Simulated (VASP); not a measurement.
**Geometry relaxation, with input and output: PtSe2 (part 1 of 4)**

System: PtSe2 (slab, 9 atoms in the cell).
Method: Kohn-Sham DFT of a periodic cell, LDA, VASP PAW LDA potentials, recommended, no spin polarisation (VASP 6.6.1).

The structure derives from an entry of the Crystallography Open Database.

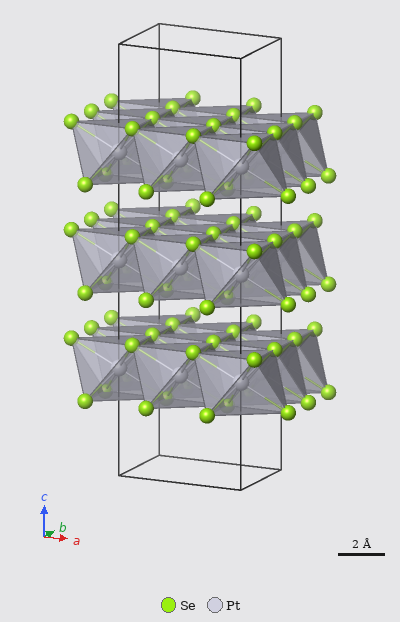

Fig. 1: The starting structure (polyhedral view of the 2 × 2 repeat of the cell, with the vacuum cut short, seen slightly off an axis; polyhedra are completed across the faces of the cell). An atom can appear more than once, as a periodic image.

INCAR:
```
PREC = Accurate ; ENCUT = 600
EDIFF = 1E-7 ; ISMEAR = 0
SIGMA = 0.03 ; LREAL = False
LASPH = True ; NELM = 80
ALGO = Normal ; ISIF = 3
LWAVE = False ; LCHARG = False
GGA = CA ; IBRION = 2
NSW = 90 ; EDIFFG = -0.005
LATTICE_CONSTRAINTS = .TRUE. .TRUE. .FALSE. ; KPAR = 4
```

KPOINTS:
```
regular mesh
0
Gamma
  9 9 1
```

POSCAR:
```
PtSe2                                   
1.0
    3.7205006747     -0.0000000000      0.0000000000
   -1.8602503373      3.2220480954      0.0000000000
    0.0000000000      0.0000000000     30.6550000000
  Se              Pt            
     6     3
Direct
     0.6666666699999979    0.3333333300000021    0.3016582510734379
     0.3333333300000021    0.6666666699999979    0.3845977340964195
     0.6666666699999979    0.3333333300000021    0.4583237850780343
     0.3333333300000021    0.6666666699999979    0.5416762149219657
     0.6666666699999979    0.3333333300000021    0.6154022659035806
     0.3333333300000021    0.6666666699999979    0.6983417489265621
     0.0000000000000000    0.0000000000000000    0.3435324006595075
     0.0000000000000000    1.0000000000000000    0.5000000000000000
     0.0000000000000000    0.0000000000000000    0.6564675993404920
```

Run on 4 threads of Intel Xeon @ 2.50GHz (Skylake/Cascade Lake), 64 GiB of memory available, shared host.

Launched with:
```bash
cat potpaw_LDA.64/Se/POTCAR potpaw_LDA.64/Pt/POTCAR > POTCAR
mpirun -np 4 vasp_std > vasp.out
```

OSZICAR:
```
N       E                     dE             d eps       ncg     rms          rms(c)
DAV:   1     0.519059360362E+03    0.51906E+03   -0.28977E+04   936   0.156E+03
DAV:   2     0.906816626016E+00   -0.51815E+03   -0.50111E+03  1261   0.268E+02
DAV:   3    -0.515739440346E+02   -0.52481E+02   -0.50971E+02  1137   0.884E+01
DAV:   4    -0.534612209945E+02   -0.18873E+01   -0.18578E+01  1180   0.173E+01
DAV:   5    -0.535139096140E+02   -0.52689E-01   -0.52591E-01  1135   0.285E+00    0.228E+01
DAV:   6    -0.515875395386E+02    0.19264E+01   -0.13395E+01   985   0.254E+01    0.135E+01
DAV:   7    -0.512249002801E+02    0.36264E+00   -0.47268E+00   943   0.161E+01    0.542E+00
DAV:   8    -0.509835598573E+02    0.24134E+00   -0.45718E-01   992   0.520E+00    0.129E+00
DAV:   9    -0.509656205619E+02    0.17939E-01   -0.13444E-01  1020   0.228E+00    0.417E-01
DAV:  10    -0.509659587763E+02   -0.33821E-03   -0.11219E-02  1101   0.602E-01    0.303E-01
DAV:  11    -0.509659345305E+02    0.24246E-04   -0.62289E-04  1089   0.145E-01    0.233E-01
DAV:  12    -0.509657994153E+02    0.13512E-03   -0.88002E-04  1058   0.176E-01    0.385E-02
DAV:  13    -0.509658005384E+02   -0.11231E-05   -0.10404E-04  1043   0.580E-02    0.281E-02
DAV:  14    -0.509658046078E+02   -0.40694E-05   -0.60047E-06  1036   0.119E-02    0.240E-02
DAV:  15    -0.509658161990E+02   -0.11591E-04   -0.12811E-05   936   0.139E-02    0.803E-03
DAV:  16    -0.509658216140E+02   -0.54149E-05   -0.10734E-06  1128   0.648E-03    0.375E-03
DAV:  17    -0.509658320710E+02   -0.10457E-04   -0.77555E-07   942   0.286E-03    0.195E-03
DAV:  18    -0.509658417203E+02   -0.96493E-05   -0.60023E-07   765   0.261E-03    0.192E-03
DAV:  19    -0.509658466837E+02   -0.49634E-05   -0.23589E-07   667   0.149E-03    0.175E-03
DAV:  20    -0.509658514759E+02   -0.47922E-05   -0.28819E-07   640   0.135E-03    0.563E-04
DAV:  21    -0.509658530423E+02   -0.15664E-05   -0.11231E-07   643   0.693E-04    0.318E-04
DAV:  22    -0.509658535011E+02   -0.45885E-06   -0.11853E-08   475   0.339E-04    0.211E-04
DAV:  23    -0.509658538622E+02   -0.36110E-06   -0.14293E-08   561   0.258E-04    0.103E-04
DAV:  24    -0.509658539630E+02   -0.10079E-06   -0.20770E-09   468   0.134E-04    0.787E-05
DAV:  25    -0.509658541037E+02   -0.14066E-06   -0.52373E-09   510   0.113E-04    0.417E-05
DAV:  26    -0.509658541463E+02   -0.42583E-07   -0.13565E-09   468   0.708E-05
   1 F= -.50965854E+02 E0= -.50965491E+02  d E =-.509659E+02
       N       E                     dE             d eps       ncg     rms          rms(c)
DAV:   1    -0.509659037422E+02   -0.49638E-04   -0.14401E-03   936   0.207E-01    0.428E-02
DAV:   2    -0.509658699014E+02    0.33841E-04   -0.16224E-04   936   0.928E-02    0.217E-02
DAV:   3    -0.509658633864E+02    0.65150E-05   -0.14502E-05  1021   0.273E-02    0.961E-03
DAV:   4    -0.509658618189E+02    0.15675E-05   -0.82034E-06  1006   0.111E-02    0.418E-03
DAV:   5    -0.509658618264E+02   -0.75179E-08   -0.49961E-07   935   0.466E-03
   2 F= -.50965862E+02 E0= -.50965498E+02  d E =-.768011E-05
       N       E                     dE             d eps       ncg     rms          rms(c)
DAV:   1    -0.509658623730E+02   -0.55417E-06   -0.17971E-05   936   0.223E-02    0.516E-03
DAV:   2    -0.509658619113E+02    0.46175E-06   -0.22658E-06   936   0.107E-02    0.259E-03
DAV:   3    -0.509658618171E+02    0.94190E-07   -0.24129E-07   503   0.367E-03
   3 F= -.50965862E+02 E0= -.50965498E+02  d E =-.767083E-05
       N       E                     dE             d eps       ncg     rms          rms(c)
DAV:   1    -0.509658677775E+02   -0.58662E-05   -0.41047E-04   936   0.827E-02    0.806E-03
DAV:   2    -0.509658681439E+02   -0.36639E-06   -0.15144E-05  1038   0.190E-02    0.325E-03
DAV:   3    -0.509658680323E+02    0.11160E-06   -0.50415E-07   982   0.440E-03    0.202E-03
DAV:   4    -0.509658679939E+02    0.38365E-07   -0.15756E-07   476   0.220E-03
   4 F= -.50965868E+02 E0= -.50965504E+02  d E =-.617679E-05
       N       E                     dE             d eps       ncg     rms          rms(c)
DAV:   1    -0.509658705707E+02   -0.25384E-05   -0.36979E-03   936   0.248E-01    0.239E-02
DAV:   2    -0.509658736283E+02   -0.30576E-05   -0.13759E-04  1038   0.582E-02    0.101E-02
DAV:   3    -0.509658726363E+02    0.99194E-06   -0.47273E-06  1051   0.133E-02    0.613E-03
DAV:   4    -0.509658722669E+02    0.36941E-06   -0.15343E-06  1006   0.617E-03    0.342E-03
DAV:   5    -0.509658722108E+02    0.56134E-07   -0.46276E-07   914   0.383E-03
   5 F= -.50965872E+02 E0= -.50965507E+02  d E =-.103937E-04
       N       E                     dE             d eps       ncg     rms          rms(c)
DAV:   1    -0.509658737867E+02   -0.15198E-05   -0.14819E-02   936   0.496E-01    0.482E-02
DAV:   2    -0.509658861210E+02   -0.12334E-04   -0.55225E-04  1038   0.117E-01    0.204E-02
DAV:   3    -0.509658821344E+02    0.39865E-05   -0.19025E-05  1051   0.266E-02    0.122E-02
DAV:   4    -0.509658805909E+02    0.15435E-05   -0.60565E-06   999   0.121E-02    0.687E-03
DAV:   5    -0.509658803576E+02    0.23328E-06   -0.17398E-06  1107   0.681E-03    0.295E-03
DAV:   6    -0.509658803897E+02   -0.32109E-07   -0.27394E-07   621   0.423E-03
   6 F= -.50965880E+02 E0= -.50965514E+02  d E =-.185726E-04
       N       E                     dE             d eps       ncg     rms          rms(c)
DAV:   1    -0.509658867354E+02   -0.63778E-05   -0.36715E-03   936   0.237E-01    0.138E-02
DAV:   2    -0.509658922958E+02   -0.55603E-05   -0.68349E-05   964   0.426E-02    0.874E-03
DAV:   3    -0.509658918305E+02    0.46522E-06   -0.20204E-06  1013   0.897E-03    0.526E-03
DAV:   4    -0.509658915979E+02    0.23267E-06   -0.11595E-06   978   0.525E-03    0.245E-03
DAV:   5    -0.509658915781E+02    0.19819E-07   -0.20149E-07   497   0.314E-03
   7 F= -.50965892E+02 E0= -.50965526E+02  d E =-.111883E-04
       N       E                     dE             d eps       ncg     rms          rms(c)
DAV:   1    -0.509658640532E+02    0.27545E-04   -0.33084E-02   936   0.711E-01    0.413E-02
DAV:   2    -0.509659145963E+02   -0.50543E-04   -0.62115E-04   957   0.128E-01    0.264E-02
DAV:   3    -0.509659105329E+02    0.40634E-05   -0.18246E-05  1014   0.265E-02    0.158E-02
DAV:   4    -0.509659081159E+02    0.24170E-05   -0.99781E-06   978   0.151E-02    0.746E-03
DAV:   5    -0.509659079734E+02    0.14253E-06   -0.18684E-06  1060   0.835E-03    0.267E-03
DAV:   6    -0.509659079442E+02    0.29206E-07   -0.29671E-07   586   0.398E-03
   8 F= -.50965908E+02 E0= -.50965543E+02  d E =-.275544E-04
       N       E                     dE             d eps       ncg     rms          rms(c)
DAV:   1    -0.509659160103E+02   -0.80369E-05   -0.12256E-03   936   0.139E-01    0.100E-02
DAV:   2    -0.509659175218E+02   -0.15115E-05   -0.28287E-05  1008   0.283E-02    0.581E-03
DAV:   3    -0.509659172725E+02    0.24927E-06   -0.12268E-06  1028   0.730E-03    0.328E-03
DAV:   4    -0.509659171804E+02    0.92107E-07   -0.38627E-07   825   0.348E-03
   9 F= -.50965917E+02 E0= -.50965552E+02  d E =-.923629E-05
       N       E                     dE             d eps       ncg     rms          rms(c)
DAV:   1    -0.509659288511E+02   -0.11579E-04   -0.11085E-02   936   0.419E-01    0.294E-02
DAV:   2    -0.509659430030E+02   -0.14152E-04   -0.25144E-04  1008   0.837E-02    0.174E-02
DAV:   3    -0.509659409044E+02    0.20986E-05   -0.10760E-05  1028   0.217E-02    0.986E-03
DAV:   4    -0.509659400661E+02    0.83825E-06   -0.34831E-06  1020   0.107E-02    0.557E-03
DAV:   5    -0.509659399029E+02    0.16326E-06   -0.16774E-06  1065   0.866E-03    0.207E-03
DAV:   6    -0.509659398776E+02    0.25304E-07   -0.28893E-07   608   0.405E-03
  10 F= -.50965940E+02 E0= -.50965576E+02  d E =-.319334E-04
       N       E                     dE             d eps       ncg     rms          rms(c)
DAV:   1    -0.509659191237E+02    0.20779E-04   -0.44392E-02   936   0.837E-01    0.593E-02
DAV:   2    -0.509659756300E+02   -0.56506E-04   -0.10106E-03  1008   0.168E-01    0.344E-02
DAV:   3    -0.509659670477E+02    0.85823E-05   -0.41724E-05  1028   0.422E-02    0.195E-02
DAV:   4    -0.509659634555E+02    0.35922E-05   -0.14212E-05  1013   0.208E-02    0.108E-02
DAV:   5    -0.509659628745E+02    0.58106E-06   -0.61327E-06  1050   0.162E-02    0.405E-03
DAV:   6    -0.509659627756E+02    0.98889E-07   -0.11158E-06  1057   0.783E-03    0.251E-03
DAV:   7    -0.509659627346E+02    0.40926E-07   -0.43431E-07   898   0.298E-03
  11 F= -.50965963E+02 E0= -.50965601E+02  d E =-.547905E-04
       N       E                     dE             d eps       ncg     rms          rms(c)
DAV:   1    -0.509659719184E+02   -0.91428E-05   -0.40665E-03   936   0.255E-01    0.189E-02
DAV:   2    -0.509659810120E+02   -0.90937E-05   -0.10901E-04  1044   0.480E-02    0.100E-02
DAV:   3    -0.509659805839E+02    0.42816E-06   -0.26105E-06  1036   0.104E-02    0.609E-03
DAV:   4    -0.509659804043E+02    0.17963E-06   -0.11447E-06  1086   0.666E-03    0.360E-03
DAV:   5    -0.509659803260E+02    0.78292E-07   -0.67361E-07   972   0.559E-03
  12 F= -.50965980E+02 E0= -.50965619E+02  d E =-.175913E-04
       N       E                     dE             d eps       ncg     rms          rms(c)
DAV:   1    -0.509659419115E+02    0.38493E-04   -0.36580E-02   936   0.764E-01    0.560E-02
DAV:   2    -0.509660245260E+02   -0.82614E-04   -0.98404E-04  1044   0.144E-01    0.303E-02
DAV:   3    -0.509660206493E+02    0.38767E-05   -0.23305E-05  1036   0.311E-02    0.184E-02
DAV:   4    -0.509660191124E+02    0.15369E-05   -0.10182E-05  1079   0.199E-02    0.109E-02
DAV:   5    -0.509660183024E+02    0.81004E-06   -0.60012E-06  1068   0.168E-02    0.359E-03
DAV:   6    -0.509660182863E+02    0.16107E-07   -0.95613E-07   950   0.570E-03
  13 F= -.50966018E+02 E0= -.50965659E+02  d E =-.555516E-04
       N       E                     dE             d eps       ncg     rms          rms(c)
DAV:   1    -0.509657222239E+02    0.29608E-03   -0.14628E-01   936   0.153E+00    0.112E-01
DAV:   2    -0.509660525697E+02   -0.33035E-03   -0.39305E-03  1044   0.288E-01    0.604E-02
DAV:   3    -0.509660368663E+02    0.15703E-04   -0.90775E-05  1036   0.608E-02    0.368E-02
DAV:   4    -0.509660304456E+02    0.64207E-05   -0.41463E-05  1072   0.396E-02    0.215E-02
DAV:   5    -0.509660272146E+02    0.32309E-05   -0.23231E-05  1068   0.331E-02    0.717E-03
DAV:   6    -0.509660271544E+02    0.60196E-07   -0.37035E-06   964   0.113E-02    0.475E-03
DAV:   7    -0.509660269574E+02    0.19701E-06   -0.10142E-06  1008   0.425E-03    0.210E-03
DAV:   8    -0.509660269235E+02    0.33948E-07   -0.17986E-07   490   0.301E-03
  14 F= -.50966027E+02 E0= -.50965671E+02  d E =-.641888E-04
       N       E                     dE             d eps       ncg     rms          rms(c)
DAV:   1    -0.509659807191E+02    0.46238E-04   -0.25821E-02   936   0.642E-01    0.474E-02
DAV:   2    -0.509660387743E+02   -0.58055E-04   -0.69165E-04  1044   0.121E-01    0.253E-02
DAV:   3    -0.509660359578E+02    0.28165E-05   -0.16228E-05  1036   0.259E-02    0.154E-02
DAV:   4    -0.509660348350E+02    0.11228E-05   -0.72262E-06  1079   0.166E-02    0.908E-03
DAV:   5    -0.509660342827E+02    0.55235E-06   -0.42158E-06  1068   0.140E-02    0.300E-03
DAV:   6    -0.509660342738E+02    0.89408E-08   -0.66431E-07   936   0.476E-03
  15 F= -.50966034E+02 E0= -.50965676E+02  d E =-.715391E-04
       N       E                     dE             d eps       ncg     rms          rms(c)
DAV:   1    -0.509660308858E+02    0.33969E-05   -0.67120E-03   936   0.321E-01    0.188E-02
DAV:   2    -0.509660435253E+02   -0.12640E-04   -0.13574E-04   985   0.559E-02    0.111E-02
DAV:   3    -0.509660429458E+02    0.57950E-06   -0.28954E-06  1042   0.980E-03    0.694E-03
DAV:   4    -0.509660425715E+02    0.37431E-06   -0.19843E-06   986   0.680E-03    0.291E-03
DAV:   5    -0.509660425283E+02    0.43220E-07   -0.43561E-07   784   0.492E-03
  16 F= -.50966043E+02 E0= -.50965685E+02  d E =-.825451E-05
       N       E                     dE             d eps       ncg     rms          rms(c)
DAV:   1    -0.509659488707E+02    0.93701E-04   -0.60329E-02   936   0.962E-01    0.555E-02
DAV:   2    -0.509660645280E+02   -0.11566E-03   -0.12332E-03   985   0.168E-01    0.340E-02
DAV:   3    -0.509660598465E+02    0.46815E-05   -0.25627E-05  1057   0.280E-02    0.213E-02
DAV:   4    -0.509660561490E+02    0.36975E-05   -0.18151E-05   964   0.188E-02    0.823E-03
DAV:   5    -0.509660559850E+02    0.16403E-06   -0.24737E-06  1117   0.111E-02    0.372E-03
DAV:   6    -0.509660559460E+02    0.38951E-07   -0.42101E-07   827   0.485E-03
  17 F= -.50966056E+02 E0= -.50965701E+02  d E =-.216723E-04
```

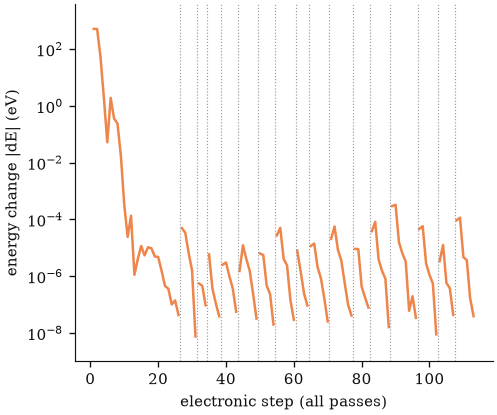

Fig. 2: Convergence of the self-consistent field: energy change |dE| against the electronic step. Each stretch between dotted lines is the SCF of one geometry step of a relaxation. The 17 ionic steps take 3 to 26 electronic steps each. The density is held fixed in the first few steps, and dE rises again when its update begins.

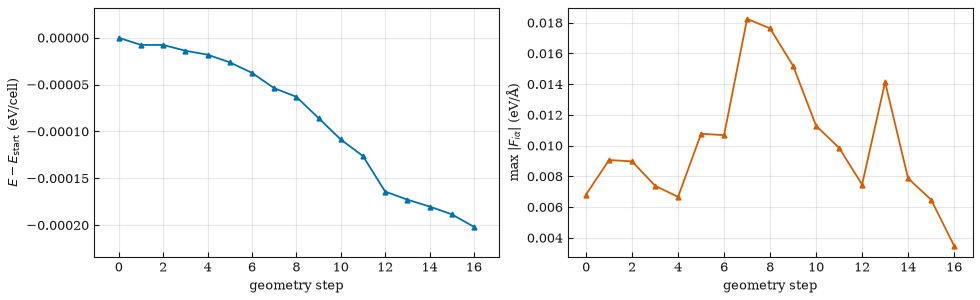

Fig. 3: Progress of the relaxation, step by step (steps are counted from 0). The largest moves relative to the cell, 0.014 Å, are those of Se1 and Se6. By element the largest moves are Se 0.014 Å, Pt 0.013 Å. The energy falls by 0.2 meV per cell of the calculation in 16 geometry steps. The largest force component goes from 0.0068 to 0.0035 eV/Å. (Atoms are counted from 1 in the order of the input.)

Parts of OUTCAR:
```
PREC = Accurate
   ENCUT = 600
   EDIFF = 1E-7
   ISMEAR = 0
   LREAL = False
   LASPH = True
   NELM = 80
   ISIF = 3
   GGA = CA
   IBRION = 2
   NSW = 90
   EDIFFG = -0.005

 ion  position               nearest neighbor table
   1  0.667  0.333  0.302-   7 2.50   7 2.50   7 2.50
   2  0.333  0.667  0.385-   7 2.49   7 2.49   7 2.49
   3  0.667  0.333  0.458-   8 2.50   8 2.50   8 2.50
   4  0.333  0.667  0.542-   8 2.50   8 2.50   8 2.50
   5  0.667  0.333  0.615-   9 2.49   9 2.49   9 2.49
   6  0.333  0.667  0.698-   9 2.50   9 2.50   9 2.50
   7  0.000  0.000  0.344-   2 2.49   2 2.49   2 2.49   1 2.50   1 2.50   1 2.50
   8  0.000  0.000  0.500-   3 2.50   4 2.50   4 2.50   3 2.50   3 2.50   4 2.50
   9  0.000  0.000  0.656-   5 2.49   5 2.49   5 2.49   6 2.50   6 2.50   6 2.50

  LATTYP: Found a hexagonal cell.
 ALAT       =     3.7205006747
 C/A-ratio  =     8.2394824461

  Lattice vectors:

 A1 = (   3.7205006747,   0.0000000000,   0.0000000000)
 A2 = (  -1.8602503373,   3.2220480954,   0.0000000000)
 A3 = (   0.0000000000,   0.0000000000,  30.6550000000)
```

Cost: the LDA cell relaxation behind this (9 atoms in its input) took 11 min of wall time on 4 MPI ranks of Intel Xeon Platinum 8259CL (Skylake/Cascade Lake). The machine was shared with other jobs, which can slow a run.
